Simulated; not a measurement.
**SiCN (doublet): one geometry, many settings at a displaced geometry (v2)**

What do other methods and options give for SiCN (doublet) at this geometry, and how long do they take?

Method: the settings change from run to run; program: unnamed code, Gaussian basis.

15 further runs of the same task are left out: 4 that didn't finish, 11 set aside as unsound or not needed.

### 1 The geometry

The geometry is a PBE0/def2-TZVP stationary point (not a proven minimum) with its atoms shifted at random (size 0.100 Å).

3 atoms, charge 0, spin multiplicity 2.

Atoms are counted from 1 here; the program's logs count them from 0.

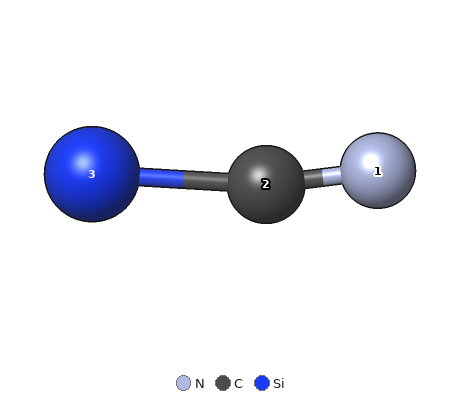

The structure; nitrogen light blue, carbon dark grey, silicon blue; atoms are numbered from 1 in the order of the file.

### 2 HF/6-31G

in.yaml reads:

```yaml
crystal:
  periodic: [false, false, false]
  atoms:
    - {symbol: N, position_ang: [0.084376, 0.005225, -1.394102]}
    - {symbol: C, position_ang: [-0.080498, 0.013599, -0.220009]}
    - {symbol: Si, position_ang: [-0.003878, -0.018825, 1.614111]}
basis:
  gaussian: {orbitals: 6-31G, fitting: {mean_field: def2-universal-jkfit}}
magnetization: {spin_polarized: true, initial_magnetization: 1}
hamiltonian: {xc: hf}
output: {orbitals: {seedname: orbitals}}
```

The run is started by

```sh
dft run in.yaml --threads 1 --pin off --events-out ev --progress --plain --max-ram 2393MiB
```

Standard output:

```text
Functional definition: HF
  name "HF"
  cite "Fock, Z. Phys. 61, 126 (1930) doi:10.1007/BF01340294"
  parent pbe
  exchange = exact_x
  correlation = 0
280 factors; integrals over basis functions are off by at most 3.0e-3 eV
mean field evaluation 1: about -10367.0299 eV, gradient 2.1e1 eV
mean field evaluation 2: about -10368.2238 eV, gradient 2.0e1 eV
mean field evaluation 4: about -10370.2518 eV, gradient 1.5e0 eV
mean field evaluation 8: about -10370.3345 eV, gradient 4.1e-1 eV
mean field evaluation 16: about -10370.1504 eV, gradient 3.3e0 eV
mean field evaluation 32: about -10370.3772 eV, gradient 2.0e-1 eV
mean field evaluation 64: about -10370.3478 eV, gradient 4.9e-1 eV
mean field evaluation 96: about -10370.3660 eV, gradient 2.8e-1 eV
mean field evaluation 128: about -10370.3871 eV, gradient 4.6e-3 eV
mean field -10370.38714360 eV, -381.1046982266 hartree, gradient 8.1e-6 eV, S^2 1.038008; 4 other end points of the search recorded, 0 dependent functions left out
reference -10370.38714360 eV, -381.1046982266 hartree; 14, 13 occupied and 17, 18 virtual orbitals, 280 factors
Total energy: -10370.38714360 eV, -381.1046982266 hartree
```

It took 0.66 s on 1 thread of Arm Neoverse V1, shared host.

From the report: ⟨S²⟩ of the determinant 1.038 (pure doublet: 0.75).

### 3 CASSCF(11,8)/6-31G

in.yaml reads:

```yaml
crystal:
  periodic: [false, false, false]
  atoms:
    - {symbol: N, position_ang: [0.084376, 0.005225, -1.394102]}
    - {symbol: C, position_ang: [-0.080498, 0.013599, -0.220009]}
    - {symbol: Si, position_ang: [-0.003878, -0.018825, 1.614111]}
basis:
  gaussian: {orbitals: 6-31G, point_charges: [{charge: 0.50, position_ang: [3.623, 0.249, 0.961]}]}
magnetization: {spin_polarized: false, initial_magnetization: 1}
correlation: {active_space: {window: {electrons: 11, orbitals: 8}}}
```

Launched as before.

Standard output:

```text
Functional definition: HF
  name "HF"
  cite "Fock, Z. Phys. 61, 126 (1930) doi:10.1007/BF01340294"
  parent pbe
  exchange = exact_x
  correlation = 0
399 factors; integrals over basis functions are off by at most 2.0e-4 eV
mean field evaluation 1: about -10367.1632 eV, gradient 2.6e1 eV
mean field evaluation 2: about -10367.3757 eV, gradient 2.6e1 eV
mean field evaluation 4: about -10370.0792 eV, gradient 2.9e0 eV
mean field evaluation 8: about -10370.1854 eV, gradient 1.3e-1 eV
mean field evaluation 16: about -10370.0667 eV, gradient 1.6e0 eV
mean field evaluation 32: about -10370.1261 eV, gradient 2.1e0 eV
mean field -10370.18583441 eV, -381.0973002502 hartree, gradient 2.1e-6 eV, S^2 0.750000; 4 other end points of the search recorded, 0 dependent functions left out
reference -10370.18583441 eV, -381.0973002502 hartree; 14, 13 occupied and 17, 18 virtual orbitals, 399 factors
state -10372.88078638 eV, -381.1963379083 hartree
Total energy: -10372.88078638 eV, -381.1963379083 hartree
```

Run time: 3.9 s. Hardware: 1 thread of Arm Neoverse V1, shared host.

From the report: 1,568 determinants; active occupations 2.00, 2.00, 1.99, 1.93, 1.92, 1.00, 0.08, 0.08.

### 4 BCCD on ROHF/def2-SVP

in.yaml reads:

```yaml
crystal:
  periodic: [false, false, false]
  atoms:
    - {symbol: N, position_ang: [0.084376, 0.005225, -1.394102]}
    - {symbol: C, position_ang: [-0.080498, 0.013599, -0.220009]}
    - {symbol: Si, position_ang: [-0.003878, -0.018825, 1.614111]}
basis:
  gaussian: {orbitals: def2-SVP, point_charges: [{charge: 1.00, position_ang: [4.645, 0.394, 0.278]}]}
magnetization: {spin_polarized: false, initial_magnetization: 1}
correlation: {method: bccd, electrons: outside_noble_gas}
output: {forces: true}
```

Launched as before.

Standard output, shortened:

```text
Functional definition: HF
  name "HF"
  cite "Fock, Z. Phys. 61, 126 (1930) doi:10.1007/BF01340294"
  parent pbe
[...]
454 factors; integrals over basis functions are off by at most 9.2e-4 eV
[...]
mean field -10367.65351152 eV, -381.0042391004 hartree, gradient 2.4e-6 eV, S^2 0.750000; 6 other end points of the search recorded, 0 dependent functions left out
[...]
determinant -10367.65351152 eV, -381.0042391004 hartree, with singles and doubles -10377.42804007 eV, -381.3634463993 hartree
determinant -10367.50992549 eV, -380.9989624113 hartree, with singles and doubles -10377.29491684 eV, -381.3585542107 hartree
determinant -10367.65351152 eV, -381.0042391004 hartree, with singles and doubles -10377.42782737 eV, -381.3634385826 hartree
determinant -10367.50992549 eV, -380.9989624113 hartree, with singles and doubles -10377.29471260 eV, -381.3585467049 hartree
7 core orbitals not correlated: weight in the atoms' cores, before any rotation towards them, 1.000 or more for the frozen orbitals, at most 0.000 for the correlated occupied ones
reference -10367.65351152 eV, -381.0042391004 hartree; 7, 6 occupied and 32, 33 virtual orbitals, 454 factors
second order -9.22983306 eV of doubles, -0.06461783 eV of singles
cycle   1  -9.74013839 eV  change    3.4e-2 eV  update   8.2e-3
[...]
cycle  19  -9.74623555 eV  change   -2.5e-9 eV  update   6.6e-8
[...]
Total energy: -10377.39974707 eV, -381.3624066508 hartree
Atom 0 at     0.084376     0.005225    -1.394102 Å, force    -0.251757     0.025406     1.185349 eV/Å
Atom 1 at    -0.080498     0.013599    -0.220009 Å, force     0.428794    -0.011034    -1.891199 eV/Å
Atom 2 at    -0.003878    -0.018825     1.614111 Å, force    -0.129519    -0.011176     0.752129 eV/Å
Dipole moment:    -0.197387    -0.015933     0.581433 e Å
```

Wall time 9 s (1 thread of Arm Neoverse V1, shared host).

From the report: correlation -9.7462 eV; largest double amplitude 0.09.

### 5 CISDT/STO-3G

in.yaml reads:

```yaml
crystal:
  periodic: [false, false, false]
  atoms:
    - {symbol: N, position_ang: [0.084376, 0.005225, -1.394102]}
    - {symbol: C, position_ang: [-0.080498, 0.013599, -0.220009]}
    - {symbol: Si, position_ang: [-0.003878, -0.018825, 1.614111]}
basis:
  gaussian: {orbitals: STO-3G}
magnetization: {spin_polarized: false, initial_magnetization: 1}
correlation: {active_space: {ras: {orbitals: [6, 1, 5], electrons: 13, max_holes: 3, max_particles: 3}, fixed_orbitals: true}}
scf: {lower_state_search: full}
```

Same command.

Standard output, shortened:

```text
Functional definition: HF
  name "HF"
  cite "Fock, Z. Phys. 61, 126 (1930) doi:10.1007/BF01340294"
  parent pbe
[...]
228 factors; integrals over basis functions are off by at most 2.9e-5 eV
[...]
mean field -10249.28242152 eV, -376.6541817778 hartree, gradient 1.1e-6 eV, S^2 0.750000; 11 other end points of the search recorded, 0 dependent functions left out
reference -10249.28242152 eV, -376.6541817778 hartree; 14, 13 occupied and 5, 6 virtual orbitals, 228 factors
state -10254.00595324 eV, -376.8277683666 hartree
Total energy: -10254.00595324 eV, -376.8277683666 hartree
```

It took 0.9 s on 1 thread of Arm Neoverse V1, shared host.

From the report: 12,250 determinants.

### 6 NEVPT2(3,3)/STO-3G

Edit in.yaml of step 5 so:

```diff
@@ -9,3 +9,4 @@
 magnetization: {spin_polarized: false, initial_magnetization: 1}
-correlation: {active_space: {ras: {orbitals: [6, 1, 5], electrons: 13, max_holes: 3, max_particles: 3}, fixed_orbitals: true}}
+correlation: {method: sc_nevpt2, electrons: valence, active_space: {window: {electrons: 3, orbitals: 3}, states: [{multiplicity: 2, weights: [1, 1, 1]}], root: 2}}
+accuracy: high
 scf: {lower_state_search: full}
```

The command is unchanged.

Standard output, shortened:

```text
Functional definition: HF
  name "HF"
  cite "Fock, Z. Phys. 61, 126 (1930) doi:10.1007/BF01340294"
  parent pbe
[...]
325 factors; integrals over basis functions are off by at most 1.6e-8 eV
[...]
mean field -10249.28244395 eV, -376.6541826020 hartree, gradient 1.5e-8 eV, S^2 0.750000; 11 other end points of the search recorded, 0 dependent functions left out
reference -10249.28244395 eV, -376.6541826020 hartree; 14, 13 occupied and 5, 6 virtual orbitals, 325 factors
state -10249.48815870 eV, -376.6617424796 hartree
state -10249.47811220 eV, -376.6613732774 hartree
state -10244.15050705 eV, -376.4655873996 hartree
state -10249.48815870 eV, -376.6617424796 hartree; corrected -10254.09234731 eV, -376.8309432903 hartree
state -10249.47811220 eV, -376.6613732774 hartree; corrected -10254.08369836 eV, -376.8306254471 hartree
state -10244.15050705 eV, -376.4655873996 hartree; corrected -10248.80554847 eV, -376.6366570163 hartree
Total energy: -10248.80554847 eV, -376.6366570163 hartree
```

Run time: 0.57 s. Hardware: 1 thread of Arm Neoverse V1, shared host.

From the report: 5 determinants; active occupations (of the averaged states) 1.64, 0.68, 0.67.

### 7 BCCD on ROHF/cc-pVDZ

in.yaml reads:

```yaml
crystal:
  periodic: [false, false, false]
  atoms:
    - {symbol: N, position_ang: [0.084376, 0.005225, -1.394102]}
    - {symbol: C, position_ang: [-0.080498, 0.013599, -0.220009]}
    - {symbol: Si, position_ang: [-0.003878, -0.018825, 1.614111]}
basis:
  gaussian: {orbitals: cc-pVDZ}
magnetization: {spin_polarized: false, initial_magnetization: 1}
correlation: {method: bccd, electrons: valence, diis_vectors: 12}
```

Launched as before.

Standard output, shortened:

```text
Functional definition: HF
  name "HF"
  cite "Fock, Z. Phys. 61, 126 (1930) doi:10.1007/BF01340294"
  parent pbe
[...]
456 factors; integrals over basis functions are off by at most 8.6e-4 eV
[...]
mean field -10372.40779997 eV, -381.1789559784 hartree, gradient 2.1e-6 eV, S^2 0.750000; 7 other end points of the search recorded, 0 dependent functions left out
[...]
determinant -10372.40779997 eV, -381.1789559784 hartree, with singles and doubles -10382.24807473 eV, -381.5405794059 hartree
determinant -10372.39428058 eV, -381.1784591501 hartree, with singles and doubles -10382.23696988 eV, -381.5401713102 hartree
determinant -10372.40779997 eV, -381.1789559784 hartree, with singles and doubles -10382.24788246 eV, -381.5405723401 hartree
determinant -10372.39428058 eV, -381.1784591501 hartree, with singles and doubles -10382.23678768 eV, -381.5401646145 hartree
7 core orbitals not correlated: weight in the atoms' cores, before any rotation towards them, 1.000 or more for the frozen orbitals, at most 0.000 for the correlated occupied ones
reference -10372.40779997 eV, -381.1789559784 hartree; 7, 6 occupied and 32, 33 virtual orbitals, 456 factors
second order -9.27081712 eV of doubles, -0.06826000 eV of singles
cycle   1  -9.80736185 eV  change    3.3e-2 eV  update   8.4e-3
[...]
cycle  10  -9.81426116 eV  change    1.7e-6 eV  update   1.1e-5
Total energy: -10382.22206113 eV, -381.5396234238 hartree
```

It took 4.9 s on 1 thread of Arm Neoverse V1, shared host.

From the report: correlation -9.8143 eV; largest double amplitude 0.08.

### 8 CISD/cc-pVDZ

Edit in.yaml of step 7 so:

```diff
@@ -9,2 +9,4 @@
 magnetization: {spin_polarized: false, initial_magnetization: 1}
-correlation: {method: bccd, electrons: valence, diis_vectors: 12}
+correlation: {active_space: {ras: {orbitals: [6, 1, 32], electrons: 13, max_holes: 2, max_particles: 2}, fixed_orbitals: true}}
+accuracy: high
+output: {forces: true}
```

The command is unchanged.

Standard output, shortened:

```text
Functional definition: HF
  name "HF"
  cite "Fock, Z. Phys. 61, 126 (1930) doi:10.1007/BF01340294"
  parent pbe
[...]
915 factors; integrals over basis functions are off by at most 3.5e-9 eV
[...]
mean field -10372.40784665 eV, -381.1789576937 hartree, gradient 3.5e-8 eV, S^2 0.750000; 6 other end points of the search recorded, 0 dependent functions left out
reference -10372.40784665 eV, -381.1789576937 hartree; 14, 13 occupied and 32, 33 virtual orbitals, 915 factors
state -10381.16696112 eV, -381.5008492133 hartree
[...]
Total energy: -10381.16696112 eV, -381.5008492133 hartree
Atom 0 at     0.084376     0.005225    -1.394102 Å, force    -0.342844     0.027353     1.612442 eV/Å
Atom 1 at    -0.080498     0.013599    -0.220009 Å, force     0.378953    -0.021245    -2.531943 eV/Å
Atom 2 at    -0.003878    -0.018825     1.614111 Å, force    -0.036109    -0.006108     0.919501 eV/Å
Dipole moment:    -0.038405    -0.001603     0.569846 e Å
```

Wall time 9.5 s (1 thread of Arm Neoverse V1, shared host).

From the report: 49,942 determinants.

### 9 CCSD on UHF/cc-pVDZ

in.yaml reads:

```yaml
crystal:
  periodic: [false, false, false]
  atoms:
    - {symbol: N, position_ang: [0.084376, 0.005225, -1.394102]}
    - {symbol: C, position_ang: [-0.080498, 0.013599, -0.220009]}
    - {symbol: Si, position_ang: [-0.003878, -0.018825, 1.614111]}
basis:
  gaussian: {orbitals: cc-pVDZ}
magnetization: {spin_polarized: true, initial_magnetization: 1}
correlation: {method: ccsd, electrons: all}
scf: {omitted_lower_state_checks: [cluster_reference]}
output: {forces: true}
```

Launched as before.

Standard output, shortened:

```text
Functional definition: HF
  name "HF"
  cite "Fock, Z. Phys. 61, 126 (1930) doi:10.1007/BF01340294"
  parent pbe
[...]
456 factors; integrals over basis functions are off by at most 8.6e-4 eV
[...]
mean field -10372.64835674 eV, -381.1877962766 hartree, gradient 5.2e-6 eV, S^2 0.993092; 10 other end points of the search recorded, 0 dependent functions left out
reference -10372.64835674 eV, -381.1877962766 hartree; 14, 13 occupied and 32, 33 virtual orbitals, 456 factors
second order -8.83872669 eV of doubles, -0.00000000 eV of singles
cycle   1  -9.07360115 eV  change   -2.3e-1 eV  update   1.2e-1
[...]
cycle   5  -9.87592017 eV  change    1.0e-8 eV  update   4.4e-9
[...]
Total energy: -10382.52427690 eV, -381.5507296485 hartree
Atom 0 at     0.084376     0.005225    -1.394102 Å, force    -0.184201     0.019914     0.431073 eV/Å
Atom 1 at    -0.080498     0.013599    -0.220009 Å, force     0.226264    -0.014994    -1.319202 eV/Å
Atom 2 at    -0.003878    -0.018825     1.614111 Å, force    -0.042063    -0.004921     0.888130 eV/Å
Dipole moment:    -0.037246    -0.001666     0.561981 e Å
Checks for a lower state left out: cluster_reference
```

It took 26 s on 1 thread of Arm Neoverse V1, shared host; peak memory 0.25 GiB.

From the report: ⟨S²⟩ of the determinant 0.993 (pure doublet: 0.75); correlation -9.8759 eV; T1 0.035; largest double amplitude 0.09.

### 10 CISD/cc-pVDZ

in.yaml reads:

```yaml
crystal:
  periodic: [false, false, false]
  atoms:
    - {symbol: N, position_ang: [0.084376, 0.005225, -1.394102]}
    - {symbol: C, position_ang: [-0.080498, 0.013599, -0.220009]}
    - {symbol: Si, position_ang: [-0.003878, -0.018825, 1.614111]}
basis:
  gaussian: {orbitals: cc-pVDZ, fitting: {mean_field: def2-universal-jkfit}}
magnetization: {spin_polarized: false, initial_magnetization: 1}
correlation: {active_space: {ras: {orbitals: [13, 1, 32], electrons: 27, max_holes: 2, max_particles: 2}, fixed_orbitals: true}}
accuracy: high
```

Same command.

Standard output:

```text
Functional definition: HF
  name "HF"
  cite "Fock, Z. Phys. 61, 126 (1930) doi:10.1007/BF01340294"
  parent pbe
  exchange = exact_x
  correlation = 0
280 factors; integrals over basis functions are off by at most 2.8e-2 eV
mean field evaluation 1: about -10369.1466 eV, gradient 2.8e1 eV
mean field evaluation 2: about -10369.7033 eV, gradient 3.1e1 eV
mean field evaluation 4: about -10372.3868 eV, gradient 1.5e0 eV
mean field evaluation 8: about -10372.4064 eV, gradient 1.5e-8 eV
mean field evaluation 16: about -10372.3963 eV, gradient 6.3e-1 eV
mean field evaluation 32: about -10372.3929 eV, gradient 7.6e-8 eV
mean field -10372.40637670 eV, -381.1789036740 hartree, gradient 1.5e-8 eV, S^2 0.750000; 6 other end points of the search recorded, 0 dependent functions left out
reference -10372.40637670 eV, -381.1789036740 hartree; 14, 13 occupied and 32, 33 virtual orbitals, 280 factors
state -10381.40452304 eV, -381.5095794529 hartree
Total energy: -10381.40452304 eV, -381.5095794529 hartree
```

It took 85 s on 1 thread of Arm Neoverse V1, shared host; peak memory 0.31 GiB.

From the report: 232,557 determinants.

### 11 The runs in one table

| level | correlated | functions | energy (eV) | time |
| --- | --- | --- | --- | --- |
| HF/6-31G |  | 31 | -10370.3871 | 0.66 s |
| CASSCF(11,8)/6-31G (beside a point charge) |  | 31 | -10372.8808 | 3.9 s |
| BCCD on ROHF/def2-SVP (beside a point charge) | outside noble gas | 46 | -10377.3997 | 9 s |
| CISDT/STO-3G | outside noble gas | 19 | -10254.0060 | 0.9 s |
| NEVPT2(3,3)/STO-3G (excited root 2 of an average) | valence | 19 | -10248.8055 | 0.57 s |
| BCCD on ROHF/cc-pVDZ | valence | 46 | -10382.2221 | 4.9 s |
| CISD/cc-pVDZ | valence | 46 | -10381.1670 | 9.5 s |
| CCSD on UHF/cc-pVDZ | all | 46 | -10382.5243 | 26 s |
| CISD/cc-pVDZ | all | 46 | -10381.4045 | 85 s |

### 12 Results

| quantity | value |
| --- | --- |
| runs | 9 |
| quickest | NEVPT2(3,3)/STO-3G (excited root 2 of an average), 0.57 s |
| slowest | CISD/cc-pVDZ, 85 s |

Total energies in different bases, with other cores or another treatment of relativity can't be set against each other. CISD/cc-pVDZ took 148 times as long as NEVPT2(3,3)/STO-3G (excited root 2 of an average); the jobs differ in more than the method.
